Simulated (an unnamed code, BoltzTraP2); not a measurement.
# Carriers in CsO, part 2 of 4

Wanted: the gap, valleys, effective masses and constant-relaxation-time transport of CsO.

unnamed code; DFT LDA, scalar-relativistic, plane waves, PAW.

So far, gap on the ground-state mesh (eV): step 2 (a first look on a coarse mesh) 1.67; step 3 (relaxing the atoms, k-mesh 8×8×8, smearing width 0.02 eV) 1.51.

### Step 4. Bands over the whole zone

Transport needs the bands over the whole zone. They are solved at fixed density on 12×12×12 points, with empty bands.

Contents of input.yaml:

```yaml
crystal:
  lattice:
    - [-2.161, 3.215, 3.7585]
    - [2.161, -3.215, 3.7585]
    - [2.161, 3.215, -3.7585]
  atoms:
    - { symbol: Cs, position: [0.7408617847, 0.7408617847, 0.0] }
    - { symbol: Cs, position: [0.2591382153, 0.2591382153, 0.0] }
    - { symbol: O, position: [0.6140747822, 0.0, 0.6140747822] }
    - { symbol: O, position: [0.3859252178, 0.0, 0.3859252178] }
kpoints:
  mp_grid: { grid: [8, 8, 8] }
  band_path:
    path:
      - [[0.0, 0.0, 0.0], [0.5, 0.5, -0.5], [0.33264573, 0.66735427, -0.33264573]]
      - [[-0.33264573, 0.33264573, 0.33264573], [0.0, 0.0, 0.0], [0.43292491, -0.43292491, 0.43292491]]
      - [[0.56707509, 0.43292491, -0.43292491], [0.5, 0.5, -0.5]]
      - [[0.0, 0.0, 0.0], [0.0, 0.5, 0.0], [0.25, 0.25, 0.25], [0.5, 0.0, 0.0], [0.0, 0.0, 0.0], [0.0, 0.0, 0.5], [0.25, 0.25, 0.25]]
    npoints: 8
hamiltonian:
  xc: lda
scf:
  occupations: { method: gaussian, width: 0.01 }
  n_extra_bands: 10
output:
  eigenvalues: true
  boltztrap: { nscf_kmesh: [12, 12, 12] }
checkpoint:
  read: start.run
  write: ck
  compress: false
  write_wavefunctions: false
  write_every: 100000
```

On the command line:

```console
> dft run input.yaml --threads 2 --pin off --max-ram 5120MiB --backend cpu --events-out ev --progress --plain --runs-dir out
```

Numbers of over 12 decimals in the logs are rounded to 6 here.

The program printed:

```text
[...]
Crystal: 4 atoms, lattice volume = 104.450 Å³
Basis set: ecut = 420 eV, 2017 PW (Γ)
Bands: 25, of which v1, the nominal top of the filled ones, is band 15 counted from 1 (14 counted from 0)
Symmetry: 8 space group operations
[...]
k-points: 95 of 512
[...]
SCF iter   1: F=—  HF=-12119.691663 eV  |F-HF|=—  |Δ(HF+E_count)|=         —  Δρ=7.15e-7  dr2=1.66e-10  ethr=7.04e-7  ⟨swp⟩=3.4  Hψ=20508  notcnv=0  defer=1
eigensolver tolerance schedule: the retry pair's looser diagonalisation over-reported the residual by 1273289.63 of it (diagonalisation noise at an unbounded share of the residual, at the tolerance the schedule requests for it); recorded, not acted on — ethr = c·dr2/N_el stays at c = 1.0e-1
[...]
SCF iter   2: F=—  HF=-12119.691663 eV  |F-HF|=—  |Δ(HF+E_count)|=   5.13e-8  Δρ=4.94e-7  dr2=2.05e-10  ethr=1.00e-12  ⟨swp⟩=5.8  Hψ=8274  notcnv=0
SCF iter   3: F=-12119.691663 eV  HF=-12119.691663 eV  |F-HF|=1.82e-12  |Δ(HF+E_count)|=  4.55e-11  Δρ=2.34e-7  dr2=1.38e-11  ethr=1.00e-12  ⟨swp⟩=1.0  Hψ=5511  notcnv=0
SCF 1 converged in 3 iterations: F = -12119.691663 eV  dr2 = 1.38e-11
[...]
NSCF: frozen V_eff on 92 k-points
[...]
SCF converged after 3 iterations
Free energy (F): -12119.691663 eV
[...]
Internal energy: -12119.691663 eV  (E = F + TS)
E sigma→0 (E₀):  -12119.691663 eV
Fermi energy:    7.291802 eV
[...]
--- Band table (eV; the first three rows and the last of 95) ---
  k-point 0: bands = [... 11 lower, 2.4075, 2.4082, 5.7748, 6.5382, 8.0946, 8.6428, 9.2361, 10.5599, ... 6 higher]
  k-point 1: bands = [... 11 lower, 2.4241, 2.5219, 5.7841, 6.4516, 8.2717, 9.0305, 9.4850, 10.7691, ... 6 higher]
  k-point 2: bands = [... 11 lower, 2.5124, 2.7310, 5.8006, 6.2045, 8.6386, 9.5940, 10.1682, 10.6879, ... 6 higher]
  k-point 94: bands = [... 11 lower, 2.2099, 2.7134, 5.9093, 6.0538, 8.3552, 9.9795, 10.1911, 10.4080, ... 6 higher]
```

Run time: 11 s. Hardware: 2 threads of Intel Xeon Platinum 8488C (Sapphire Rapids), shared host; peak memory 0.64 GiB.

The electronic bands at the labelled points (eV, zero at the Fermi level of the run; v1 is the highest filled band, c1 the lowest empty one):

| point | v4 | v3 | v2 | v1 | c1 | c2 | c3 | c4 |
| --- | --- | --- | --- | --- | --- | --- | --- | --- |
| Γ | -4.88 | -4.88 | -1.52 | -0.75 | 0.80 | 1.35 | 1.94 | 3.27 |
| X | -5.08 | -4.58 | -1.38 | -1.24 | 1.06 | 2.69 | 2.90 | 3.12 |
| F2 | -4.52 | -4.50 | -1.42 | -1.38 | 1.63 | 3.06 | 3.31 | 3.68 |
| jump to Σ0 | -4.52 | -4.50 | -1.42 | -1.38 | 1.63 | 3.06 | 3.31 | 3.68 |
| Γ | -4.88 | -4.88 | -1.52 | -0.75 | 0.80 | 1.35 | 1.94 | 3.27 |
| Y0 | -5.04 | -4.59 | -1.38 | -1.24 | 1.10 | 2.53 | 2.86 | 3.48 |
| jump to U0 | -5.04 | -4.59 | -1.38 | -1.24 | 1.10 | 2.53 | 2.86 | 3.48 |
| X | -5.08 | -4.58 | -1.38 | -1.24 | 1.06 | 2.69 | 2.90 | 3.12 |
| jump to Γ | -4.88 | -4.88 | -1.52 | -0.75 | 0.80 | 1.35 | 1.94 | 3.27 |
| R | -4.46 | -4.36 | -1.57 | -1.15 | 1.76 | 2.89 | 4.09 | 4.18 |
| W | -4.50 | -4.38 | -1.60 | -1.43 | 2.30 | 2.34 | 2.64 | 3.33 |
| S | -4.90 | -4.69 | -1.33 | -1.19 | 1.55 | 2.83 | 3.25 | 3.90 |
| Γ | -4.88 | -4.88 | -1.52 | -0.75 | 0.80 | 1.35 | 1.94 | 3.27 |
| T | -4.54 | -4.40 | -1.58 | -1.49 | 1.79 | 2.00 | 2.53 | 3.50 |
| W | -4.50 | -4.38 | -1.60 | -1.43 | 2.30 | 2.34 | 2.64 | 3.33 |

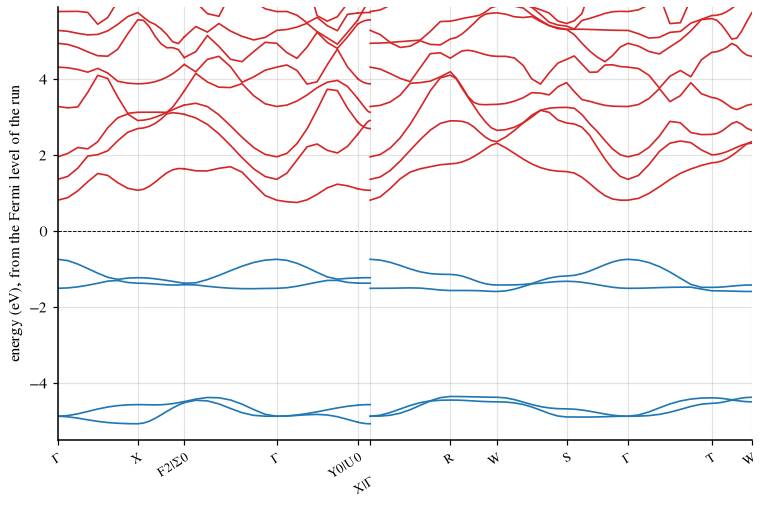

Electronic bands along the path; lines of filled and empty bands in two colours.

On this path the gap is indirect, 1.50 eV, with the valence top at Γ and the conduction bottom between Γ and Y0. The least direct gap is 1.54 eV.

### Step 5. Search between mesh points

An extremum need not lie on a mesh point. Small steps around each candidate give slope and curvature, and a Newton step moves towards the true extremum.

input.yaml, the sections that differ from step 4:

```yaml
kpoints:
  mp_grid: { grid: [8, 8, 8] }
output:
  eigenvalues: true
  eigenstates:
    kpoints:
      - [0.083333333, -0.083333333, 0.083333333]
      - [0.064905731, -0.064905731, 0.101760936]
      - [0.110748762, -0.110748762, 0.110748762]
      - [0.115383377, -0.05128329, 0.05128329]
      - [0.089688686, -0.089688686, 0.115749252]
      - [0.050917415, -0.050917415, 0.07697798]
      - [0.092965854, -0.047640247, 0.073700813]
      - [0.047640247, -0.092965854, 0.119026419]
      [... 30 more points cut here ...]
# crystal, hamiltonian, scf, checkpoint: as in step 4
```

The program printed:

```text
[...]
Crystal: 4 atoms, lattice volume = 104.450 Å³
Basis set: ecut = 420 eV, 2017 PW (Γ)
Bands: 25, of which v1, the nominal top of the filled ones, is band 15 counted from 1 (14 counted from 0)
Symmetry: 8 space group operations
[...]
k-points: 95 of 512
[...]
SCF iter   3: F=-12119.691663 eV  HF=-12119.691663 eV  |F-HF|=1.82e-12  |Δ(HF+E_count)|=  4.55e-11  Δρ=2.34e-7  dr2=1.38e-11  ethr=1.00e-12  ⟨swp⟩=1.0  Hψ=5511  notcnv=0
SCF 1 converged in 3 iterations: F = -12119.691663 eV  dr2 = 1.38e-11
[...]
SCF converged after 3 iterations
Free energy (F): -12119.691663 eV
[...]
Internal energy: -12119.691663 eV  (E = F + TS)
E sigma→0 (E₀):  -12119.691663 eV
Fermi energy:    7.291802 eV
[...]
--- Band table (eV; the first three rows and the last of 95) ---
  k-point 0: bands = [... 11 lower, 2.4075, 2.4082, 5.7748, 6.5382, 8.0946, 8.6428, 9.2361, 10.5599, ... 6 higher]
  k-point 1: bands = [... 11 lower, 2.4241, 2.5219, 5.7841, 6.4516, 8.2717, 9.0305, 9.4850, 10.7691, ... 6 higher]
  k-point 2: bands = [... 11 lower, 2.5124, 2.7310, 5.8006, 6.2045, 8.6386, 9.5940, 10.1682, 10.6879, ... 6 higher]
  k-point 94: bands = [... 11 lower, 2.2099, 2.7134, 5.9093, 6.0538, 8.3552, 9.9795, 10.1911, 10.4080, ... 6 higher]
```

It took 4.4 s on 2 threads; peak memory 0.53 GiB; 8.6 s of CPU time.

### Step 6. Search between mesh points

input.yaml, the sections that differ from step 5:

```yaml
output:
  eigenvalues: true
  eigenstates:
    kpoints:
      - [0.094355812, -0.094355812, 0.094355812]
      - [0.088213278, -0.088213278, 0.100498346]
      - [0.103494288, -0.103494288, 0.103494288]
      - [0.10503916, -0.083672464, 0.083672464]
      - [0.096474263, -0.096474263, 0.105161118]
      - [0.083550506, -0.083550506, 0.092237361]
      - [0.097566652, -0.082458117, 0.091144972]
      - [0.082458117, -0.097566652, 0.106253507]
      [... 30 more points cut here ...]
# crystal, kpoints, hamiltonian, scf, checkpoint: as in step 5
```

The program printed:

```text
[...]
Crystal: 4 atoms, lattice volume = 104.450 Å³
Basis set: ecut = 420 eV, 2017 PW (Γ)
Bands: 25, of which v1, the nominal top of the filled ones, is band 15 counted from 1 (14 counted from 0)
Symmetry: 8 space group operations
[...]
k-points: 95 of 512
[...]
--- Band table (eV; the first three rows and the last of 95) ---
  k-point 0: bands = [... 11 lower, 2.4075, 2.4082, 5.7748, 6.5382, 8.0946, 8.6428, 9.2361, 10.5599, ... 6 higher]
  k-point 1: bands = [... 11 lower, 2.4241, 2.5219, 5.7841, 6.4516, 8.2717, 9.0305, 9.4850, 10.7691, ... 6 higher]
  k-point 2: bands = [... 11 lower, 2.5124, 2.7310, 5.8006, 6.2045, 8.6386, 9.5940, 10.1682, 10.6879, ... 6 higher]
  k-point 94: bands = [... 11 lower, 2.2099, 2.7134, 5.9093, 6.0538, 8.3552, 9.9795, 10.1911, 10.4080, ... 6 higher]
[key lines of the parts left out:]
SCF converged after 3 iterations
Free energy (F): -12119.691663 eV
Fermi energy:    7.291802 eV
```

Run time: 4.4 s. Hardware: 2 threads; peak memory 0.53 GiB; 8.5 s of CPU time.

### Step 7. Curvature at the band edges

Central differences along 13 directions give the curvature at each extremum. Two step lengths are used, which the caption names.

input.yaml, the sections that differ from step 6:

```yaml
output:
  eigenvalues: true
  eigenstates:
    kpoints:
      - [0.09439281, -0.09439281, 0.09439281]
      - [0.091641339, -0.091641339, 0.097144281]
      - [0.098486275, -0.098486275, 0.098486275]
      - [0.099178281, -0.089607339, 0.089607339]
      - [0.095341743, -0.095341743, 0.099232911]
      - [0.08955271, -0.08955271, 0.093443877]
      - [0.095831065, -0.089063388, 0.092954555]
      - [0.089063388, -0.095831065, 0.099722233]
      [... 257 more points cut here ...]
# crystal, kpoints, hamiltonian, scf, checkpoint: as in step 6
```

The program printed:

```text
[...]
Crystal: 4 atoms, lattice volume = 104.450 Å³
Basis set: ecut = 420 eV, 2017 PW (Γ)
Bands: 25, of which v1, the nominal top of the filled ones, is band 15 counted from 1 (14 counted from 0)
Symmetry: 8 space group operations
[...]
k-points: 95 of 512
[...]
SCF iter   3: F=-12119.691663 eV  HF=-12119.691663 eV  |F-HF|=1.82e-12  |Δ(HF+E_count)|=  4.55e-11  Δρ=2.34e-7  dr2=1.38e-11  ethr=1.00e-12  ⟨swp⟩=1.0  Hψ=5511  notcnv=0
SCF 1 converged in 3 iterations: F = -12119.691663 eV  dr2 = 1.38e-11
[...]
SCF converged after 3 iterations
Free energy (F): -12119.691663 eV
[...]
Internal energy: -12119.691663 eV  (E = F + TS)
E sigma→0 (E₀):  -12119.691663 eV
Fermi energy:    7.291802 eV
[...]
--- Band table (eV; the first three rows and the last of 95) ---
  k-point 0: bands = [... 11 lower, 2.4075, 2.4082, 5.7748, 6.5382, 8.0946, 8.6428, 9.2361, 10.5599, ... 6 higher]
  k-point 1: bands = [... 11 lower, 2.4241, 2.5219, 5.7841, 6.4516, 8.2717, 9.0305, 9.4850, 10.7691, ... 6 higher]
  k-point 2: bands = [... 11 lower, 2.5124, 2.7310, 5.8006, 6.2045, 8.6386, 9.5940, 10.1682, 10.6879, ... 6 higher]
  k-point 94: bands = [... 11 lower, 2.2099, 2.7134, 5.9093, 6.0538, 8.3552, 9.9795, 10.1911, 10.4080, ... 6 higher]
```

Run time: 10 s. Hardware: 2 threads; peak memory 0.63 GiB.

This step gave:

```
gap                             : 1.492 eV
least direct gap at the extrema : 1.556 eV
```

Principal masses from central differences at 0.008 and 0.03 1/Å; none where several bands meet, where no mass tensor could be fitted or where the gap at the point is too small for a parabola. Band extrema:

| band | point | k1 | k2 | k3 | valleys in the zone | degeneracy | E - E_VBM (eV) | direct gap there (eV) | m1 (m_e) | m2 (m_e) | m3 (m_e) | DOS mass of one valley (m_e) | conductivity mass (m_e) | non-parabolicity (1/eV) |
| --- | --- | --- | --- | --- | --- | --- | --- | --- | --- | --- | --- | --- | --- | --- |
| conduction | Γ-Y_0 0.22 | 0.0944 | -0.0944 | 0.0944 | 2 | 1 | 1.492 | 1.573 | 0.47 | 0.543 | 0.959 | 0.625 | 0.598 | - |
| conduction | X | -0.5 | -0.5 | -0.5 | 1 | 1 | 1.817 | 2.301 | 0.518 | 0.771 | 1.56 | 0.855 | 0.776 | - |
| conduction | Γ-SIGMA_0 0.80 | 0.2677 | -0.2677 | -0.2677 | 2 | 1 | 2.317 | 2.892 | 1.26 | 1.56 | 6.16 | 2.3 | 1.88 | - |
| valence | Γ | 0 | 0 | 0 | 1 | 1 | 0 | 1.556 | 1.16 | 1.52 | 2.64 | 1.67 | 1.58 | - |
| valence | X | -0.5 | -0.5 | -0.5 | 1 | 1 | -0.4845 | 2.301 | - | - | - | - | - | - |

Cartesian directions of the cell. Directional masses, by row:

| band | point | branch from the edge | offset from the edge (eV) | m along 100 (m_e) | m along 010 (m_e) | m along 001 (m_e) | m along 110 (m_e) | m along 101 (m_e) | m along 011 (m_e) | m along 111 (m_e) |
| --- | --- | --- | --- | --- | --- | --- | --- | --- | --- | --- |
| conduction | Γ-Y_0 0.22 | 1 | 0 | 0.542 | 0.958 | 0.469 | 0.692 | 0.504 | 0.63 | 0.6 |
| conduction | X | 1 | 0 | 0.517 | 1.56 | 0.77 | 0.779 | 0.621 | 1.03 | 0.777 |
| conduction | Γ-SIGMA_0 0.80 | 1 | 0 | 1.26 | 6.19 | 1.56 | 2.1 | 1.4 | 2.48 | 1.88 |
| valence | Γ | 1 | 0 | 2.78 | 1.54 | 1.16 | 1.9 | 1.59 | 1.32 | 1.57 |
| valence | X | 1 | 0 | 5.7 | - | 4.59 | 12.9 | 5.91 | 6.62 | 8.53 |

The band alignment (eV, zero at the valence-band maximum):

|  | energy (eV) |
| --- | --- |
| conduction Γ-Y_0 0.22 | 1.49 |
| conduction X | 1.82 |
| conduction Γ-SIGMA_0 0.80 | 2.32 |
| valence Γ | 0.00 |
| valence X | -0.48 |

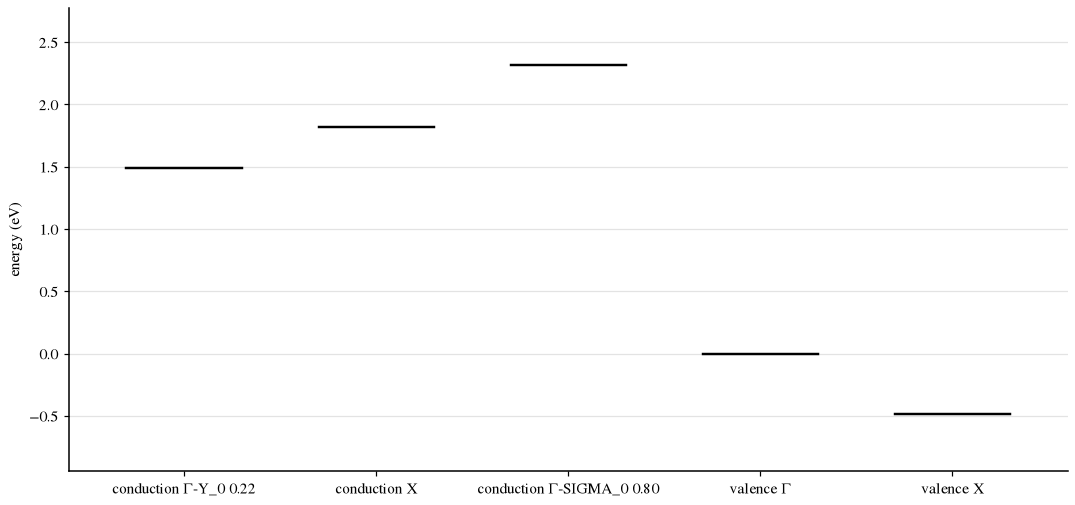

Band alignment.

The refined gap is 1.492 eV, 15 meV under the value on the ground-state mesh, which misses an extremum. Spin–orbit coupling is left out, and with these heavy atoms it can move the edges and change the masses.

(Part 2 of 4 ends here.)

[Launcher and loader lines and one remark on files are left out of these logs.]

[Logs are printed without paths, hosts, clocks, repeated set-up lines and the standing remarks that a program may print on its own settings, such as how far it seeks lower states.]

[Hosts, paths, dates, database ids (printed as entryN), source tags and the programs' standing remarks are cut or masked in the printed files.]
